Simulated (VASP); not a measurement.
# The band structure of AgI, by element

AgI, cubic, space group F4̄3m (No. 216), a = 6.473 Å. Computed with PBE in VASP (a plane-wave cutoff of 350 eV and 6 × 6 × 6 k-points). The size of the dots shows how much of each state lies on each element, as shares of the weight projected on atoms.

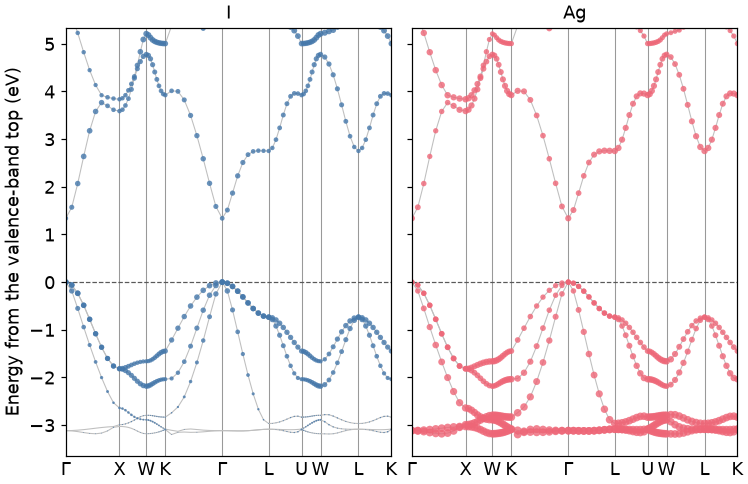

At the valence-band top, at Γ, 53 % of the weight lies on I and 47 % on Ag. At the conduction-band bottom, at Γ, 63 % of the weight lies on Ag and 37 % on I. Both band edges lie at Γ on this path. The smallest gap on the path, 1.34 eV, is a vertical one to within 0.01 eV. Gaps from PBE tend to fall short of measured ones, often by a third or more. The run leaves out spin–orbit coupling, which for I splits and shifts bands noticeably.

Run time: 35 s on 4 MPI ranks of AMD EPYC 7R43 (Zen 3), shared host (VASP, SCF and bands, PBE, AgI, 2 atoms, k-mesh 6×6×6, cutoff 350 eV).
